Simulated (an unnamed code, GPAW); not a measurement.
**Optical response of a layer of ZnCl2 (model structure)**

A sheet has no bulk dielectric constant, so the results for ZnCl2 (model structure) are given per area. The cell was made here by substitution or stacking, whether or not such a phase is known. The cell is first relaxed with the unnamed code.

Main program and level: GPAW 26.7.0; DFT, RPBE, plane-wave PAW (GPAW data sets), scalar-relativistic, RPA, optical limit.

### Step 1. Set-up

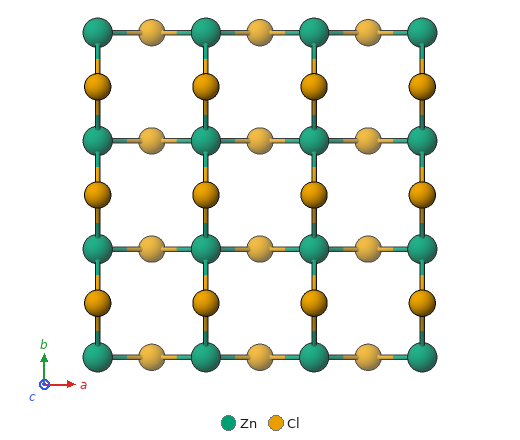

The cell as given, from above (zinc teal, chlorine orange). 3×3×1 cells are drawn. Some periodic images of atoms are drawn too.

The cell holds 3 atoms: 1 Zn and 2 Cl. Cell: a = 3.845 Å, b = 3.845 Å, c = 29.223 Å, α = 90.0°, β = 90.0°, γ = 90.0°. All Cd replaced by Zn in a single layer of CdCl2. Vacuum lies along c. The height across the vacuum is the one that the program set for its solve, not the one typed.

### Step 2. Relaxation

Spectra hang on bond lengths, so the cell is first brought to its minimum.

This step: DFT, RPBE, plane-wave PAW, default files, scalar-relativistic, relaxation (unnamed code).

The input, input.yaml:

```yaml
crystal:
  lattice:
    - [3.84510414, 0.0, 0.0]
    - [0.0, 3.84510414, 0.0]
    - [0.0, 0.0, 18.87485745]
  atoms:
    - { symbol: Zn, position: [0.0, 0.0, 0.5] }
    - { symbol: Cl, position: [0.5, 0.0, 0.42817726] }
    - { symbol: Cl, position: [0.0, 0.5, 0.57182274] }
  periodic: [true, true, false]
kpoints:
  mp_grid: { grid: [6, 6, 1] }
scf:
  occupations: { method: fermi_dirac, width: 0.05 }
hamiltonian:
  xc: rpbe
output:
  forces: true
  stress: true
relax:
  f_tol: 0.02
  max_steps: 50
  cell: {}
```

Launch:

```
> dft run input.yaml --threads 1 --pin off --max-ram 4096MiB --backend cpu --events-out ev --progress --plain --runs-dir out
```

Numbers of over 12 decimals in the logs are rounded to 6 here.

What it wrote:

```text
Warning: crystal.periodic: the lattice vector that does not repeat stood 0.000° off the slab's normal, 18.875 Å along it as the deck builds it. The run solves the slab on a vector along the normal, 29.223 Å long, with every atom where it was (on the deck's vector they left 16.16 Å outside them, and the widest stretch free of ions among them is 1.36 Å). A fractional position that the run reports is one of the run's ce [...]
crystal.periodic: the lattice vector that does not repeat stood 0.000° off the slab's normal, 18.875 Å along it as the deck builds it. The run solves the slab on a vector along the normal, 29.223 Å long, with every atom where it was (on the deck's vector they left 16.16 Å outside them, and the widest stretch free of ions among them is 1.36 Å). A fractional position that the run reports is one of the run's cell, which [...]
Engine: dft, aarch64-unknown-linux-gnu
Pseudopotentials: kind: paw
Pseudopotential: Zn, paw, valence charge 12, recommended cutoff 420 eV (normal), Zn.paw
Pseudopotential: Cl, paw, valence charge 7, recommended cutoff 420 eV (normal), Cl.paw
Functional definition: RPBE
  parameter kappa = 0.804
  parameter beta = 0.066725
  exchange = rpbe_x(kappa = kappa, mu = beta*pi^2/3)
  correlation = pbe_c(beta = beta)
Crystal: 3 atoms, lattice volume = 432.051 Å³
Basis set: ecut = 420 eV, 8497 PW (Γ), exchange–correlation on 54×54×400 points (8 copies of the dense FFT grid, shifted against one another)
Bands: 17, of which v1, the nominal top of the filled ones, is band 13 counted from 1 (12 counted from 0)
Symmetry: 8 space group operations
Space group: P-4m2 (ITA 115), of the structure as read, at distance tolerance 7.6e-5 Å
k-points: 10 of 36
Non-local potential: Zn, projectors of the file, l = 0: 2, l = 1: 2, l = 2: 3, l = 3: 1
Non-local potential: Cl, projectors of the file, l = 0: 2, l = 1: 2, l = 2: 2
PAW form: soft (Blöchl's): semilocal exchange-correlation on the pseudo side does not see the compensation charge
PAW frozen core: Zn, regenerated for the run's functional, and the local potential with it (the file was generated under x = pbe(κ = 0.804, μ = 0.219515), c = pbe(β = 0.066725))
PAW frozen core: Cl, regenerated for the run's functional, and the local potential with it (the file was generated under x = pbe(κ = 0.804, μ = 0.219515), c = pbe(β = 0.066725))
PAW one-centre angular grid: Zn, 590 points (default); XC on 64 Gauss nodes
PAW one-centre angular grid: Cl, 110 points (default); XC on 64 Gauss nodes
Initial density: superposition of atomic densities (neutral atoms: chi_scale 0, normalization atom), corrected by the library's trained network
Initial wavefunctions: pseudopotential atomic-orbital guess
Functional: x = rpbe, c = pbe(β = 0.066725)
SCF iter   1: F=—  HF=-5494.528785 eV  |F-HF|=—  |Δ(HF+E_count)|=         —  Δρ=1.44e-3  dr2=7.68e-3  ethr=1.77e-3  ⟨swp⟩=10.5  Hψ=1346  notcnv=0
preconditioner: auto → Resta (q_TF=auto, 1.708 Å⁻¹)  ε∞=1.6  [insulator: Δε(μ)=4.153 eV  Ē_g=11.889 eV  σ=0.050 eV  W_gap=1.00  n_scr=34 (ndim 8)  ℏωp=9.1 eV  f_vac=0.792  D(μ)=0.00/eV (n_scr^D=0)  ε∞_Penn≈1.6  vacuum switching on, ρ_ref=1.0e-2 e/Å³]
SCF iter   2: F=—  HF=-5494.528997 eV  |F-HF|=—  |Δ(HF+E_count)|=   2.12e-4  Δρ=5.08e-4  dr2=7.14e-4  ethr=2.96e-5  ⟨swp⟩=2.7  Hψ=453  notcnv=0
SCF iter   3: F=—  HF=-5494.529223 eV  |F-HF|=—  |Δ(HF+E_count)|=   2.26e-4  Δρ=3.02e-4  dr2=2.28e-4  ethr=2.75e-6  ⟨swp⟩=2.7  Hψ=400  notcnv=0
SCF iter   4: F=—  HF=-5494.529406 eV  |F-HF|=—  |Δ(HF+E_count)|=   1.82e-4  Δρ=9.62e-5  dr2=6.36e-5  ethr=8.77e-7  ⟨swp⟩=2.1  Hψ=316  notcnv=0
SCF iter   5: F=—  HF=-5494.529304 eV  |F-HF|=—  |Δ(HF+E_count)|=   1.01e-4  Δρ=2.21e-5  dr2=2.88e-6  ethr=2.44e-7  ⟨swp⟩=2.0  Hψ=280  notcnv=0
SCF iter   6: F=—  HF=-5494.529307 eV  |F-HF|=—  |Δ(HF+E_count)|=   2.60e-6  Δρ=8.17e-6  dr2=1.56e-7  ethr=1.11e-8  ⟨swp⟩=2.5  Hψ=347  notcnv=0
SCF iter   7: F=-5494.529307 eV  HF=-5494.529307 eV  |F-HF|=4.45e-9  |Δ(HF+E_count)|=   2.95e-7  Δρ=1.15e-6  dr2=1.11e-8  ethr=3.85e-10  ⟨swp⟩=5.4  Hψ=728  notcnv=0
SCF 1 converged in 7 iterations: F = -5494.529307 eV  dr2 = 1.11e-8
  greatest PAW one-centre occupation: 0.987 electrons in one spin orbital (limit 2), on the Zn atom at site 0 (counted from 0), in its partial waves of l = 2
relax step   1: F+E_penalty+E_count = -5494.52930718 eV  Δ(F+E_penalty+E_count) = +0.000e0 eV  max|allowed force component| = 1.047e-1 eV/Å  Δτ_max = 0.0000 Å  P = -0.400 N/m  Ω = 432.051 Å³  fix = [c, alpha, beta]  reactions: c -0.000 N/m  (7 SCF iters, dr2 threshold 1.00e-7 eV, accepted)
Crystal: 3 atoms, lattice volume = 430.323 Å³
Basis set: ecut = 420 eV, 8441 PW (Γ), exchange–correlation on 54×54×400 points (8 copies of the dense FFT grid, shifted against one another)
Initial density: handed on by an earlier stage of this run
Initial wavefunctions: those handed on with the density
iter 1 solved again at ethr=5.79e-7 eV; its pass at ethr=3.10e-3 eV (dr2=1.50e-4 eV) is discarded
SCF iter   1: F=—  HF=-5494.531670 eV  |F-HF|=—  |Δ(HF+E_count)|=         —  Δρ=1.61e-4  dr2=1.47e-4  ethr=5.79e-7  ⟨swp⟩=3.4  Hψ=1202  notcnv=0
preconditioner: auto → Resta (q_TF=auto, 1.709 Å⁻¹)  ε∞=1.6  [insulator: Δε(μ)=4.160 eV  Ē_g=11.867 eV  σ=0.050 eV  W_gap=1.00  n_scr=34 (ndim 8)  ℏωp=9.1 eV  f_vac=0.793  D(μ)=0.00/eV (n_scr^D=0)  ε∞_Penn≈1.6  vacuum switching on, ρ_ref=1.0e-2 e/Å³]
SCF iter   2: F=—  HF=-5494.531683 eV  |F-HF|=—  |Δ(HF+E_count)|=   1.31e-5  Δρ=8.05e-5  dr2=1.24e-5  ethr=5.64e-7  ⟨swp⟩=2.0  Hψ=226  notcnv=0
SCF iter   3: F=—  HF=-5494.531685 eV  |F-HF|=—  |Δ(HF+E_count)|=   1.76e-6  Δρ=2.70e-5  dr2=1.74e-6  ethr=4.78e-8  ⟨swp⟩=2.6  Hψ=339  notcnv=0
SCF iter   4: F=—  HF=-5494.531686 eV  |F-HF|=—  |Δ(HF+E_count)|=   8.39e-7  Δρ=1.51e-5  dr2=5.18e-7  ethr=1.15e-9  ⟨swp⟩=6.0  Hψ=822  notcnv=0
SCF iter   5: F=-5494.531686 eV  HF=-5494.531686 eV  |F-HF|=2.65e-8  |Δ(HF+E_count)|=   9.84e-8  Δρ=2.74e-6  dr2=2.26e-8  ethr=1.15e-9  ⟨swp⟩=4.9  Hψ=622  notcnv=0
SCF 2 converged in 5 iterations: F = -5494.531686 eV  dr2 = 2.26e-8
  greatest PAW one-centre occupation: 0.986 electrons in one spin orbital (limit 2), on the Zn atom at site 0 (counted from 0), in its partial waves of l = 2
relax step   2: F+E_penalty+E_count = -5494.53168568 eV  Δ(F+E_penalty+E_count) = -2.379e-3 eV  max|allowed force component| = 3.878e-2 eV/Å  Δτ_max = 0.0078 Å  P = -0.229 N/m  Ω = 430.323 Å³  energy of the carried Pulay correction = +8.873e-5 eV  fix = [c, alpha, beta]  reactions: c -0.000 N/m  (5 SCF iters, dr2 threshold 3.00e-7 eV, accepted)
Crystal: 3 atoms, lattice volume = 427.440 Å³
Basis set: ecut = 420 eV, 8345 PW (Γ), exchange–correlation on 54×54×400 points (8 copies of the dense FFT grid, shifted against one another)
iter 1 solved again at ethr=2.47e-7 eV; its pass at ethr=3.10e-3 eV (dr2=6.42e-5 eV) is discarded
SCF iter   1: F=—  HF=-5494.532723 eV  |F-HF|=—  |Δ(HF+E_count)|=         —  Δρ=9.20e-5  dr2=5.26e-5  ethr=2.47e-7  ⟨swp⟩=4.5  Hψ=1314  notcnv=0
preconditioner: auto → Resta (q_TF=auto, 1.711 Å⁻¹)  ε∞=1.6  [insulator: Δε(μ)=4.199 eV  Ē_g=11.896 eV  σ=0.050 eV  W_gap=1.00  n_scr=34 (ndim 8)  ℏωp=9.2 eV  f_vac=0.793  D(μ)=0.00/eV (n_scr^D=0)  ε∞_Penn≈1.6  vacuum switching on, ρ_ref=1.0e-2 e/Å³]
SCF iter   2: F=—  HF=-5494.532760 eV  |F-HF|=—  |Δ(HF+E_count)|=   3.67e-5  Δρ=4.91e-5  dr2=7.06e-6  ethr=2.02e-7  ⟨swp⟩=2.0  Hψ=226  notcnv=0
SCF iter   3: F=—  HF=-5494.532764 eV  |F-HF|=—  |Δ(HF+E_count)|=   3.94e-6  Δρ=1.66e-5  dr2=1.06e-6  ethr=2.72e-8  ⟨swp⟩=2.0  Hψ=300  notcnv=0
SCF iter   4: F=—  HF=-5494.532765 eV  |F-HF|=—  |Δ(HF+E_count)|=   9.99e-7  Δρ=1.12e-5  dr2=3.46e-7  ethr=4.09e-9  ⟨swp⟩=3.0  Hψ=350  notcnv=0
SCF iter   5: F=-5494.532765 eV  HF=-5494.532765 eV  |F-HF|=5.82e-9  |Δ(HF+E_count)|=   2.22e-8  Δρ=2.13e-6  dr2=1.34e-8  ethr=3.61e-10  ⟨swp⟩=4.3  Hψ=865  notcnv=0
SCF 3 converged in 5 iterations: F = -5494.532765 eV  dr2 = 1.34e-8
relax step   3: F+E_penalty+E_count = -5494.53276475 eV  Δ(F+E_penalty+E_count) = -1.079e-3 eV  max|allowed force component| = 1.418e-2 eV/Å  Δτ_max = 0.0030 Å  P = -0.048 N/m  Ω = 427.440 Å³  energy of the carried Pulay correction = +2.376e-4 eV  fix = [c, alpha, beta]  reactions: c -0.000 N/m  (5 SCF iters, dr2 threshold 9.40e-8 eV, accepted)
Initial wavefunctions: pseudopotential atomic-orbital guess (no wavefunctions were taken with the density)
iter 1 solved again at ethr=1.06e-6 eV; its pass at ethr=3.10e-3 eV (dr2=2.75e-4 eV) is discarded
SCF iter   1: F=—  HF=-5494.532606 eV  |F-HF|=—  |Δ(HF+E_count)|=         —  Δρ=6.52e-6  dr2=5.30e-8  ethr=1.06e-6  ⟨swp⟩=3.9  Hψ=1950  notcnv=0
eigensolver tolerance schedule: the retry pair's looser diagonalisation over-reported the residual by 5181.67 of it (diagonalisation noise at an unbounded share of the residual, at the tolerance the schedule requests for it); recorded, not acted on — ethr = c·dr2/N_el stays at c = 1.0e-1
preconditioner: auto → Resta (q_TF=auto, 1.711 Å⁻¹)  ε∞=1.6  [insulator: Δε(μ)=4.200 eV  Ē_g=11.892 eV  σ=0.050 eV  W_gap=1.00  n_scr=34 (ndim 8)  ℏωp=9.2 eV  f_vac=0.793  D(μ)=0.00/eV (n_scr^D=0)  ε∞_Penn≈1.6  vacuum switching on, ρ_ref=1.0e-2 e/Å³]
SCF iter   2: F=—  HF=-5494.532509 eV  |F-HF|=—  |Δ(HF+E_count)|=   9.71e-5  Δρ=1.05e-5  dr2=2.42e-7  ethr=2.04e-10  ⟨swp⟩=4.2  Hψ=534  notcnv=0
SCF iter   3: F=—  HF=-5494.532509 eV  |F-HF|=—  |Δ(HF+E_count)|=   1.80e-8  Δρ=1.62e-6  dr2=9.23e-9  ethr=2.04e-10  ⟨swp⟩=2.0  Hψ=280  notcnv=0
SCF iter   4: F=—  HF=-5494.532509 eV  |F-HF|=—  |Δ(HF+E_count)|=  7.11e-10  Δρ=3.72e-7  dr2=3.62e-10  ethr=3.55e-11  ⟨swp⟩=2.1  Hψ=297  notcnv=0
SCF iter   5: F=—  HF=-5494.532509 eV  |F-HF|=—  |Δ(HF+E_count)|=  5.68e-10  Δρ=1.14e-7  dr2=5.16e-11  ethr=1.39e-12  ⟨swp⟩=2.7  Hψ=330  notcnv=0
SCF iter   6: F=-5494.532509 eV  HF=-5494.532509 eV  |F-HF|=3.64e-12  |Δ(HF+E_count)|=  1.18e-10  Δρ=3.99e-8  dr2=7.19e-12  ethr=1.00e-12  ⟨swp⟩=7.2  Hψ=984  notcnv=0
SCF 4 converged in 6 iterations: F = -5494.532509 eV  dr2 = 7.19e-12
relax step   4: F+E_penalty+E_count = -5494.53250852 eV  Δ(F+E_penalty+E_count) = +2.562e-4 eV  max|allowed force component| = 1.420e-2 eV/Å  Δτ_max = 0.0000 Å  P = -0.048 N/m  Ω = 427.440 Å³  fix = [c, alpha, beta]  reactions: c -0.000 N/m  stress off target by 4.78e-2 N/m on what of the cell is left free  SCF on the basis re-selected at this cell (its energy is not comparable with the rows above)  (6 SCF iters)
basis re-selected at this cell: Δ(F+E_penalty+E_count) = +2.562e-4 eV, ΔP = +0.000 N/m vs the last step (what re-selecting the basis moved, of the pressure what is left beyond the Pulay correction that the steps carried, after the strain that the cell walked since its last selection, with what the two solves' SCF thresholds leave and, on support functions, any second-order correction that the steps lacked; it is no m [...]
SCF converged after 6 iterations
Free energy (F): -5494.532509 eV
Harris-Foulkes:  -5494.532509 eV  (|F-HF|=3.64e-12)
Internal energy: -5494.532509 eV  (E = F + TS)
E sigma→0 (E₀):  -5494.532509 eV
Fermi energy:    -5.668924 eV
--- Per-component energies (eV) ---
  E_band       = -318.667598
  E_kinetic    = 450.565624
  E_local      = -27884.791015  (includes V_loc(G=0)·N_el)
  E_nonlocal   = 673.982054
  E_hartree    = 13565.253253
  E_xc         = -350.379915
  E_vxc        = -292.646858  (∫ρ·V_xc dr)
  E_paw        = -3162.409248  (= ΣΔE_a)
  E_vpaw       = -396.283709  (= ΣTr[D̂ρ^β])
  E_aug_tail   = -0.000186  (compensation charges beyond the density's cutoff)
  E_ewald      = 11213.404771
  E_core_change = -0.157848  (= ΣΔE_core)
  E_smearing   = -0.000000  (= −TS)
  E_closure    = 0.000000  (closes the sum)
  Σ components = -5494.532509   (vs F -5494.532509, Δ=0.00e0)
--- Forces (eV/Å), atoms counted from 1 ---
  atom   1  Zn    -0.00000000     0.00000000     0.00000000
  atom   2  Cl     0.00000000    -0.00000000    -0.01420117
  atom   3  Cl     0.00000000    -0.00000000     0.01420117
  max |Σ_I F_I| component: 2.72e-17 eV/Å
--- 2D stress c σ (N/m, compression-positive) ---
       -0.047789      -0.000000      -0.000000
       -0.000000      -0.047789      -0.000000
       -0.000000      -0.000000      -0.000000
  P = ½ c Tr σ = -0.0478 N/m
--- Relaxed structure (3 steps of the walk, 3 accepted, 1 SCFs on fresh bases) ---
  F+E_penalty+E_count = -5494.53250852 eV   max|allowed force component| = 1.420e-2 eV/Å   (the final SCF, on the basis selected at the relaxed cell)
  cell:  # Å, volume = 427.4403 Å³
    - [3.824534, 0, 0]
    - [0, 3.824534, 0]
    - [0, 0, 29.222576]
  atoms:
    - { symbol: Zn, position: [0, 0, 0.322950] }
    - { symbol: Cl, position: [0.5, 0, 0.276930] }
    - { symbol: Cl, position: [0, 0.5, 0.368970] }
```

It took 23 s on 1 thread of Arm Neoverse V1, shared host; peak memory 0.47 GiB.

With the open boundary the program solves in a cell lengthened to 29.2 Å along the normal; volumes below are of that cell.

The steps of the relaxation:

| step | energy less that of the first step (eV) | largest force component (eV/Å) | volume (Å³) |
| --- | --- | --- | --- |
| 1 | 0.0000 | 0.1047 | 432.05 |
| 2 | -0.0024 | 0.0388 | 430.32 |
| 3 | -0.0035 | 0.0142 | 427.44 |
| 4* | -0.0032 | 0.0142 | 427.44 |

Relaxation steps marked * repeat the geometry before them on a plane-wave basis chosen anew for their cell, so energy and pressure can jump there.

The run keeps the 8 symmetry operations that it works with, so distortions that break them were not tested.

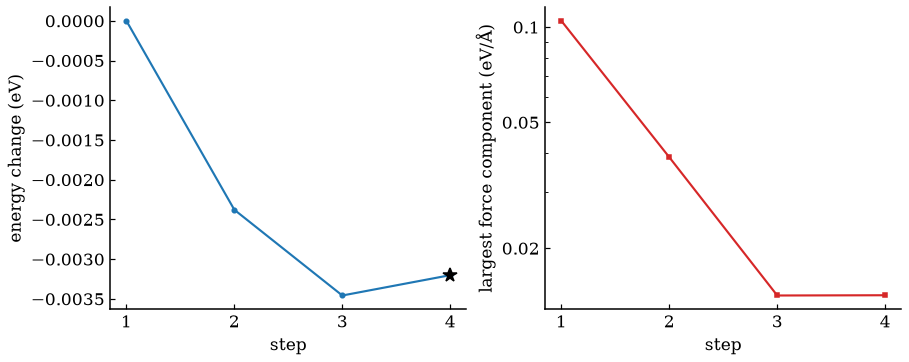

Energy and largest force along the relaxation. Stars mark steps on a basis chosen anew.

| cell as run | before | after | change |
| --- | --- | --- | --- |
| a (Å) | 3.845 | 3.825 | -0.5 % |
| b (Å) | 3.845 | 3.825 | -0.5 % |

The atoms that moved most (Å, along periodic axes as changes of fractional coordinates times the final cell, across vacuum about the mean position):

| atom | dx | dy | dz | length |
| --- | --- | --- | --- | --- |
| Cl3 | 0.000 | 0.000 | -0.011 | 0.011 |
| Cl2 | 0.000 | 0.000 | 0.011 | 0.011 |

The relaxed structure:

```cif
data_structure
_symmetry_space_group_name_H-M 'P 1'
_symmetry_Int_Tables_number 1
_cell_length_a 3.8245
_cell_length_b 3.8245
_cell_length_c 29.2226
_cell_angle_alpha 90.000
_cell_angle_beta 90.000
_cell_angle_gamma 90.000
_cell_volume 427.44
loop_
_atom_site_label
_atom_site_type_symbol
_atom_site_fract_x
_atom_site_fract_y
_atom_site_fract_z
_atom_site_occupancy
Zn1 Zn 0.00000 0.00000 0.32295 1
Cl2 Cl 0.50000 0.00000 0.27693 1
Cl3 Cl 0.00000 0.50000 0.36897 1
```

The relaxation ends with a largest force component of 0.014 eV/Å.

[end of part 1 of 2]

[Machine, clock and banner lines and Python warnings are left out of the logs.]

[Logs are printed without paths, hosts, clocks, repeated set-up lines and the standing remarks that a program may print on its own settings, such as how far it seeks lower states.]

[Hosts, paths, dates, database ids (printed as entryN), source tags and the programs' standing remarks are cut or masked in the printed files.]
